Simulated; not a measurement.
# Ru_Al in AlH₃: formation energy and charge states

Ru on an Al site (Ru_Al) in AlH₃ (R3̄c), in a supercell of 64 atoms. The energies are PBEsol results of an electronic-structure code. Formation energies are given with chemical potentials of the pure elements. For Al that is the Al-rich limit. Other conditions shift all charge states alike, by an amount that depends on the compounds of Ru too. Each straight piece belongs to one charge state, whose charge is the slope; dots mark the transition levels.

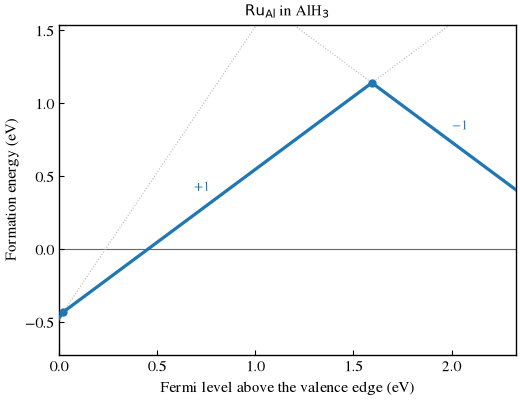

## Read from the plot

1. Which charge state is the lowest with the Fermi level 1.4 eV above the valence edge, and what does the defect cost there?
2. Where is the level ε(+2/+1)?
3. Does it act as a donor or an acceptor when the Fermi level is in the middle of the gap?

## Answers

1. +1, at 0.95 eV.
2. 0.02 eV above the valence edge, which is 2.31 eV below the conduction edge.
3. As a donor: it is positively charged.

Levels within about 0.2 eV of a band edge can't be told from shallow ones in a cell of 64 atoms. Where a line runs below zero the crystal would take up the defect until the Fermi level has moved. Charge states from +2 to −1 were run. Charged states carry corrections for the periodic images and the potential's zero, of up to 1.57 eV. PBEsol gives a gap of 2.33 eV, probably less than the measured one, and it can misplace deep levels by several tenths of an eV. Ru is taken from the pure element. If one of its compounds is more stable under these conditions, the defect costs more, by the same amount in every charge state. Whether AlH₃ takes this structure at room conditions isn't tested here.

Values given without a source come from calculations.

Wall times in the study that this comes from, which may hold more runs than are used here, all on 2 threads of Arm Neoverse V2, shared host:

| run | level | formula | atoms | charge | k-mesh | cutoff | runs | wall time |
| --- | --- | --- | --- | --- | --- | --- | --- | --- |
| cell relaxation | PBEsol | AlH3 | 8 | 0 | 8×8×8 | 420 eV | 1 | 7.1 s |
| DFPT phonons | PBEsol | AlH3 | 8 | 0 | 7×7×7 | 420 eV | 1 | 50 s |
| relaxation of atoms | PBEsol | Al15H48Ru | 64 | -1 to +1 | 1×1×1 | 420 eV | 2 | 17 to 60 s each |
| relaxation of atoms | PBEsol, spin-polarised | Al15H48Ru | 64 | -1 to +2 | 1×1×1 | 420 eV | 9 | 67 s to 2.7 min each |
| relaxation of atoms and bands | PBEsol | AlH3 | 8 | 0 | 2×2×2 | 420 eV | 1 | 3.1 s |
| SCF, from a saved state | PBEsol | Al15H48Ru | 64 | -1 to +1 | 2×2×2 | 420 eV | 2 | 27 to 28 s each |
| SCF and fields at the nuclei, from a saved state | PBEsol, spin-polarised | Al15H48Ru | 64 | -1 to +2 | 2×2×2 | 420 eV | 9 | 66 to 76 s each |
| SCF and bands | PBEsol | AlH3 | 8 | 0 | 4×4×4 | 420 eV | 1 | 2.6 s |
| place-levels (post-processing) | PBEsol | Al15H48Ru | 64 | 0 | – | – | 1 | 0.64 s |

Each time is that of one step. Some steps read the files of earlier runs, which need not all be listed here.
